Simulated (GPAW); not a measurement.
# The Pd L₃ absorption edge of LiPd in polarised light

LiPd, hexagonal, space group P6̄m2 (No. 187); a = 2.767 Å and c = 4.131 Å. The absorbing Pd atom has six Li at 2.61 Å and six Pd at 2.77 Å as nearest neighbours. The Pd L₃ edge was computed with LDA in GPAW, from dipole transitions into the empty bands. One of the 16 atoms of the repeated cell carries a core hole, and the excited electron sits in the lowest empty state. Each line is drawn as a Gaussian of 2.25 eV full width that widens to 3.5 eV at 25 eV.

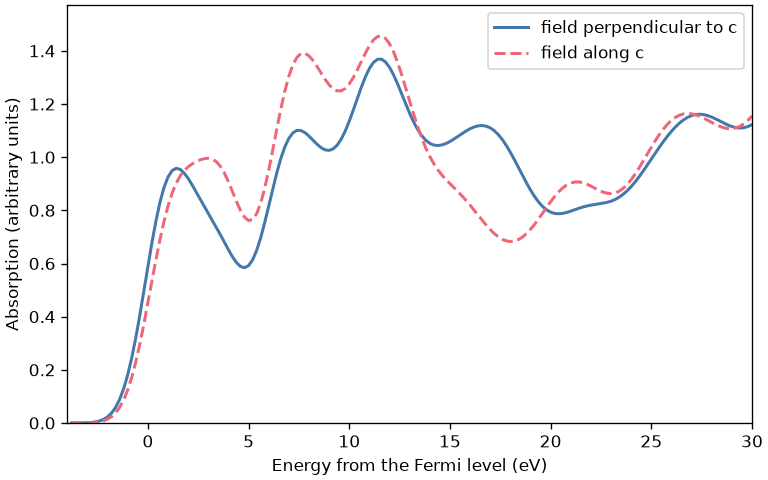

The highest maximum belongs to the field along c, at 11.5 eV; the curve for the field perpendicular to c peaks at 11.5 eV with 94 % of that height. Only the L₃ part is shown: the L₂ edge isn't added. Only 6.3 Å part a hole from its images, so a larger cell could change the shape somewhat.

Wall times of the underlying runs (GPAW, LDA, LiPd, cutoff 500 eV), all on 4 MPI ranks of Arm Neoverse V2, shared host:

| run | atoms | k-mesh | spectrum's k-mesh | empty bands | core hole | wall time |
| --- | --- | --- | --- | --- | --- | --- |
| SCF | 2 | 10×10×6 | – | – | – | 6.3 s |
| core-level spectrum | 16 | 5×5×5 | 6×6×6 | 173 | XCH | 15 min |
